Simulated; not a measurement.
# CH₄S₃: one molecule under many settings

Aim: run CH₄S₃ under a spread of inputs, and see what each costs and gives.

Method: the settings change from run to run; program: unnamed code, Gaussian basis.

### 1 The relaxed structure

The structure was relaxed beforehand with PBE0-D4 in a triple-zeta def2 set.

SMILES `CSSS`, 8 atoms, charge 0, spin multiplicity 1.

Atoms are counted from 1 here; the program's logs count them from 0.

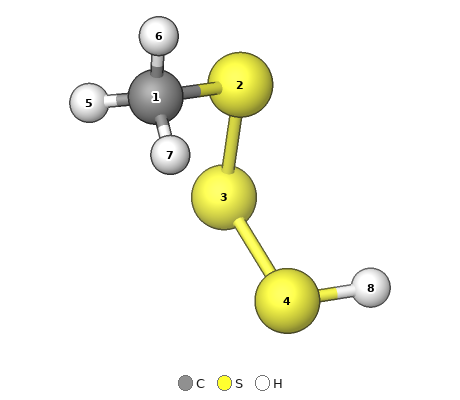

The geometry (carbon grey, sulfur yellow, hydrogen white); atoms are numbered from 1 in the order of the file.

### 2 LC-wPBE/aug-cc-pVTZ

Set apart from the defaults: atoms shaken by 0.08 Å, the search for lower states set to light.

Input file in.yaml:

```yaml
crystal:
  periodic: [false, false, false]
  atoms:
    - {symbol: C, position_ang: [-0.366176, 1.446511, -0.416911]}
    - {symbol: S, position_ang: [0.816392, 0.537548, 0.815253]}
    - {symbol: S, position_ang: [1.421604, -1.159665, -0.176354]}
    - {symbol: S, position_ang: [-0.286087, -2.469707, 0.309448]}
    - {symbol: H, position_ang: [0.059626, 1.382598, -1.450930]}
    - {symbol: H, position_ang: [-0.570650, 2.232603, -0.133356]}
    - {symbol: H, position_ang: [-1.325525, 0.752094, -0.364801]}
    - {symbol: H, position_ang: [0.272026, -2.975411, 1.491194]}
basis:
  gaussian: {orbitals: aug-cc-pVTZ}
hamiltonian: {xc: {name: LC-wPBE}}
scf: {lower_state_search: light}
output: {forces: true}
```

The run is started by

```console
dft run in.yaml --threads 2 --pin off --events-out ev --progress --plain --max-ram 4352MiB
```

The program printed:

```text
Functional definition: LC-wPBE
  name "LC-wPBE"
  cite "Vydrov & Scuseria, J. Chem. Phys. 125, 234109 (2006) doi:10.1063/1.2409292"
  cite "Heyd & Scuseria, J. Chem. Phys. 120, 7274 (2004) doi:10.1063/1.1668634"
  cite "Ernzerhof & Perdew, J. Chem. Phys. 109, 3313 (1998) doi:10.1063/1.476928"
  cite "Perdew, Burke & Ernzerhof, Phys. Rev. Lett. 77, 3865 (1996) doi:10.1103/PhysRevLett.77.3865"
  parent pbe
  parameter omega = 0.4/bohr
  exchange = pbe_x_sr(omega) + exact_x_lr(omega)
  correlation = pbe_c
1464 factors; their error is unknown
630 factors; integrals over basis functions are off by at most 4.1e-5 eV
mean field evaluation 1: about -33595.1265 eV, gradient 3.7e1 eV
mean field evaluation 2: about -33596.3556 eV, gradient 2.9e1 eV
mean field evaluation 4: about -33598.4277 eV, gradient 1.3e0 eV
mean field evaluation 8: about -33598.4365 eV, gradient 4.3e-2 eV
mean field evaluation 16: about -33598.3791 eV, gradient 1.6e-4 eV
mean field -33598.37909878 eV, -1234.7176580810 hartree, gradient 7.9e-5 eV, S^2 0.000000; 0 other end points of the search recorded, 0 dependent functions left out
the calculation of the forces begins
reference -33598.37909879 eV, -1234.7176580813 hartree; 29, 29 occupied and 259, 259 virtual orbitals, 1464 factors
Total energy: -33598.37909879 eV, -1234.7176580813 hartree
Atom 0 at    -0.366176     1.446511    -0.416911 Å, force     2.730924   -17.720331    -4.878737 eV/Å
Atom 1 at     0.816392     0.537548     0.815253 Å, force    -0.361373     0.857448    -1.477747 eV/Å
Atom 2 at     1.421604    -1.159665    -0.176354 Å, force    -2.325903    -0.248865     0.953120 eV/Å
Atom 3 at    -0.286087    -2.469707     0.309448 Å, force     2.194978     0.316811     0.620760 eV/Å
Atom 4 at     0.059626     1.382598    -1.450930 Å, force    -0.337239     0.254931     1.130854 eV/Å
Atom 5 at    -0.570650     2.232603    -0.133356 Å, force    -3.239391    14.364694     5.249872 eV/Å
Atom 6 at    -1.325525     0.752094    -0.364801 Å, force     1.936863     1.616034    -0.365357 eV/Å
Atom 7 at     0.272026    -2.975411     1.491194 Å, force    -0.598858     0.559278    -1.232766 eV/Å
Dipole moment:    -0.168349     0.171389    -0.024446 e Å
```

It took 9.5 s on 2 threads of Arm Neoverse V1, shared host; peak memory 0.8 GiB.

Largest force 18.581 eV/Å, dipole 1.16 D.

### 3 LC-wPBE/aug-pcseg-2

Set apart from the defaults: the search for lower states set to full.

Input file in.yaml:

```yaml
crystal:
  periodic: [false, false, false]
  atoms:
    - {symbol: C, position_ang: [-0.366299, 1.334011, -0.435448]}
    - {symbol: S, position_ang: [0.853760, 0.635097, 0.690652]}
    - {symbol: S, position_ang: [1.307802, -1.140350, -0.181946]}
    - {symbol: S, position_ang: [-0.177047, -2.476095, 0.306194]}
    - {symbol: H, position_ang: [0.045223, 1.431627, -1.439102]}
    - {symbol: H, position_ang: [-0.615665, 2.322730, -0.044044]}
    - {symbol: H, position_ang: [-1.264857, 0.717069, -0.447100]}
    - {symbol: H, position_ang: [0.309083, -2.881087, 1.494895]}
basis:
  gaussian: {orbitals: aug-pcseg-2}
hamiltonian: {xc: {name: LC-wPBE}}
scf: {lower_state_search: full}
output: {forces: true}
```

The command is unchanged.

The program printed:

```text
Functional definition: LC-wPBE
  name "LC-wPBE"
  cite "Vydrov & Scuseria, J. Chem. Phys. 125, 234109 (2006) doi:10.1063/1.2409292"
  cite "Heyd & Scuseria, J. Chem. Phys. 120, 7274 (2004) doi:10.1063/1.1668634"
  cite "Ernzerhof & Perdew, J. Chem. Phys. 109, 3313 (1998) doi:10.1063/1.476928"
  cite "Perdew, Burke & Ernzerhof, Phys. Rev. Lett. 77, 3865 (1996) doi:10.1103/PhysRevLett.77.3865"
  parent pbe
  parameter omega = 0.4/bohr
  exchange = pbe_x_sr(omega) + exact_x_lr(omega)
  correlation = pbe_c
1430 factors; their error is unknown
660 factors; integrals over basis functions are off by at most 4.1e-5 eV
mean field evaluation 1: about -33598.5650 eV, gradient 3.1e1 eV
mean field evaluation 2: about -33599.7425 eV, gradient 2.3e1 eV
mean field evaluation 4: about -33600.9796 eV, gradient 1.0e0 eV
mean field evaluation 8: about -33600.9832 eV, gradient 2.9e-2 eV
mean field evaluation 16: about -33600.9380 eV, gradient 1.9e-4 eV
mean field -33600.93795516 eV, -1234.8116943183 hartree, gradient 4.0e-5 eV, S^2 0.000000; 0 other end points of the search recorded, 0 dependent functions left out
the calculation of the forces begins
reference -33600.93795517 eV, -1234.8116943187 hartree; 29, 29 occupied and 259, 259 virtual orbitals, 1430 factors
Total energy: -33600.93795517 eV, -1234.8116943187 hartree
Atom 0 at    -0.366299     1.334011    -0.435448 Å, force     0.100135    -0.078813     0.103635 eV/Å
Atom 1 at     0.853760     0.635097     0.690652 Å, force    -0.135301    -0.167247    -0.206576 eV/Å
Atom 2 at     1.307802    -1.140350    -0.181946 Å, force    -0.257305    -0.015346     0.139869 eV/Å
Atom 3 at    -0.177047    -2.476095     0.306194 Å, force     0.289438     0.220788     0.112450 eV/Å
Atom 4 at     0.045223     1.431627    -1.439102 Å, force    -0.034942    -0.003681     0.078437 eV/Å
Atom 5 at    -0.615665     2.322730    -0.044044 Å, force     0.020551    -0.088320    -0.043468 eV/Å
Atom 6 at    -1.264857     0.717069    -0.447100 Å, force     0.070580     0.061157    -0.009362 eV/Å
Atom 7 at     0.309083    -2.881087     1.494895 Å, force    -0.053156     0.071462    -0.174985 eV/Å
Dipole moment:    -0.206763     0.155140     0.007584 e Å
```

Run time: 10 s. Hardware: 2 threads of Arm Neoverse V1, shared host; peak memory 0.77 GiB.

Largest force 0.381 eV/Å, dipole 1.24 D.

### 4 SPW92/STO-3G

Options: charge +1, multiplicity 2.

in.yaml, as its differences from that of step 3:

```diff
@@ -12,5 +12,5 @@
 basis:
-  gaussian: {orbitals: aug-pcseg-2}
-hamiltonian: {xc: {name: LC-wPBE}}
-scf: {lower_state_search: full}
-output: {forces: true}
+  gaussian: {orbitals: STO-3G}
+total_charge: 1
+magnetization: {spin_polarized: true, initial_magnetization: 1}
+hamiltonian: {xc: {name: SPW92}}
```

The command is unchanged.

The program printed:

```text
Functional definition: SPW92
  name "SPW92"
  cite "Dirac, Proc. Camb. Phil. Soc. 26, 376 (1930) doi:10.1017/S0305004100016108"
  cite "Slater, Phys. Rev. 81, 385 (1951) doi:10.1103/PhysRev.81.385"
  cite "Perdew & Wang, Phys. Rev. B 45, 13244 (1992) doi:10.1103/PhysRevB.45.13244"
  exchange = slater_x
  correlation = pw_c
417 factors; integrals over basis functions are off by at most 2.3e-5 eV
mean field evaluation 1: about -33101.7584 eV, gradient 1.4e1 eV
mean field evaluation 2: about -33091.8479 eV, gradient 3.3e1 eV
mean field evaluation 4: about -33101.9684 eV, gradient 1.3e1 eV
mean field evaluation 8: about -33101.9885 eV, gradient 1.1e1 eV
mean field evaluation 16: about -33103.9997 eV, gradient 5.8e-5 eV
mean field evaluation 32: about -33103.6924 eV, gradient 1.8e0 eV
mean field -33103.99973689 eV, -1216.5495516336 hartree, gradient 6.5e-5 eV, S^2 0.750628; 4 other end points of the search recorded, 0 dependent functions left out
reference -33103.99975673 eV, -1216.5495523628 hartree; 29, 28 occupied and 7, 8 virtual orbitals, 417 factors
Total energy: -33103.99975673 eV, -1216.5495523628 hartree
```

Wall time 1.4 s (2 threads of Arm Neoverse V1, shared host).

⟨S²⟩ 0.751.

### 5 wB97/def2-mTZVPP

This run has unrestricted orbitals, atoms shaken by 0.15 Å.

Input file in.yaml:

```yaml
crystal:
  periodic: [false, false, false]
  atoms:
    - {symbol: C, position_ang: [-0.551124, 1.225687, -0.274146]}
    - {symbol: S, position_ang: [1.085022, 0.288235, 1.018635]}
    - {symbol: S, position_ang: [1.174011, -1.380053, -0.293792]}
    - {symbol: S, position_ang: [-0.416821, -2.260753, 0.533228]}
    - {symbol: H, position_ang: [-0.099474, 1.505564, -1.468217]}
    - {symbol: H, position_ang: [-0.763646, 2.331618, -0.076840]}
    - {symbol: H, position_ang: [-1.365247, 0.825593, -0.508558]}
    - {symbol: H, position_ang: [0.311951, -2.833077, 1.448934]}
basis:
  gaussian: {orbitals: def2-mTZVPP}
magnetization: {spin_polarized: true, initial_magnetization: 0}
hamiltonian: {xc: {name: wB97}}
```

Launched as before.

The program printed:

```text
Functional definition: wB97
  name "wB97"
  cite "Chai & Head-Gordon, J. Chem. Phys. 128, 084106 (2008) doi:10.1063/1.2834918"
  cite "Becke, J. Chem. Phys. 107, 8554 (1997) doi:10.1063/1.475007"
  parameter omega = 0.4/bohr
  parameter cx1 = 1.13116
  parameter cx2 = -2.74915
  parameter cx3 = 12.0900
  parameter cx4 = -5.71642
  parameter css1 = -2.55352
  parameter css2 = 11.8926
  parameter css3 = -26.9452
  parameter css4 = 17.0927
  parameter cos1 = 3.99051
  parameter cos2 = -17.0066
  parameter cos3 = 1.07292
  parameter cos4 = 8.88211
  # The coefficients of nought are those of the uniform gas.
  exchange = spin_sum(e_x_unif_sr(omega)*poly(b97_u_x, 1, cx1, cx2, cx3, cx4)) + exact_x_lr(omega)
  correlation = spin_sum(e_c_pw_same_spin*poly(b97_u_same, 1, css1, css2, css3, css4))
      + integral(e_c_pw_opposite_spin*poly(b97_u_opposite, 1, cos1, cos2, cos3, cos4))
1160 factors; their error is unknown
394 factors; integrals over basis functions are off by at most 3.3e-5 eV
mean field evaluation 1: about -33603.8037 eV, gradient 1.6e1 eV
mean field evaluation 2: about -33604.4100 eV, gradient 1.3e1 eV
mean field evaluation 4: about -33605.3355 eV, gradient 7.6e-1 eV
mean field evaluation 8: about -33605.3057 eV, gradient 1.4e-1 eV
mean field evaluation 16: about -33605.3060 eV, gradient 2.8e-4 eV
mean field -33605.30596776 eV, -1234.9722158208 hartree, gradient 4.5e-5 eV, S^2 0.000000; 1 other end points of the search recorded, 0 dependent functions left out
reference -33605.30595886 eV, -1234.9722154934 hartree; 29, 29 occupied and 91, 91 virtual orbitals, 1160 factors
Total energy: -33605.30595886 eV, -1234.9722154934 hartree
```

Wall time 24 s (2 threads of Arm Neoverse V1, shared host); peak memory 0.47 GiB.

⟨S²⟩ 0.000.

### 6 r2SCAN0/aug-pcseg-2

This run has atoms shaken by 0.03 Å, D3(BJ) dispersion, the search for lower states set to full.

Input file in.yaml:

```yaml
crystal:
  periodic: [false, false, false]
  atoms:
    - {symbol: C, position_ang: [-0.400047, 1.294672, -0.373105]}
    - {symbol: S, position_ang: [0.843471, 0.587687, 0.685752]}
    - {symbol: S, position_ang: [1.270359, -1.164213, -0.207576]}
    - {symbol: S, position_ang: [-0.160527, -2.493095, 0.261379]}
    - {symbol: H, position_ang: [0.059057, 1.431683, -1.442240]}
    - {symbol: H, position_ang: [-0.680528, 2.314519, -0.097040]}
    - {symbol: H, position_ang: [-1.285320, 0.736364, -0.413826]}
    - {symbol: H, position_ang: [0.353783, -2.893396, 1.529789]}
basis:
  gaussian: {orbitals: aug-pcseg-2}
hamiltonian: {xc: {name: r2SCAN0}, dispersion: d3bj}
scf: {lower_state_search: full}
```

Launched as before.

The program printed:

```text
Warning: the engine holds no damping parameters fitted to this dispersion correction and functional, so the run takes those fitted to r2scan0 beside the three-body term, which d3bj leaves out (hamiltonian.dispersion, under Limitations)
Functional definition: r2SCAN0
  name "r2SCAN0"
  cite "Bursch, Neugebauer, Ehlert & Grimme, J. Chem. Phys. 156, 134105 (2022) doi:10.1063/5.0086040"
  cite "Furness, Kaplan, Ning, Perdew & Sun, J. Phys. Chem. Lett. 11, 8208 (2020) doi:10.1021/acs.jpclett.0c02405"
  cite "Furness, Kaplan, Ning, Perdew & Sun, J. Phys. Chem. Lett. 11, 9248 (2020) doi:10.1021/acs.jpclett.0c03077"
  parent r2scan
  parameter a = 0.25
  parameter k0 = 0.174
  parameter k1 = 0.065
  parameter a1 = 4.9479
  exchange = (1 - a)*r2scan_x(k0 = k0, k1 = k1, a1 = a1) + a*exact_x
  correlation = r2scan_c
1445 factors; their error is unknown
mean field evaluation 1: about -33602.5392 eV, gradient 4.3e1 eV
mean field evaluation 2: about -33600.7079 eV, gradient 4.8e1 eV
mean field evaluation 4: about -33606.8944 eV, gradient 2.5e0 eV
mean field evaluation 8: about -33606.9060 eV, gradient 4.1e-2 eV
mean field evaluation 16: about -33607.0499 eV, gradient 1.4e-4 eV
mean field -33607.04993836 eV, -1235.0363055581 hartree, gradient 2.6e-5 eV, S^2 0.000000; 0 other end points of the search recorded, 0 dependent functions left out
reference -33607.04996077 eV, -1235.0363063815 hartree; 29, 29 occupied and 259, 259 virtual orbitals, 1445 factors
Total energy: -33607.12527530 eV, -1235.0390741396 hartree
```

Wall time 14 s (2 threads of Arm Neoverse V1, shared host); peak memory 0.69 GiB.

(Continued in part 2 of 2.)
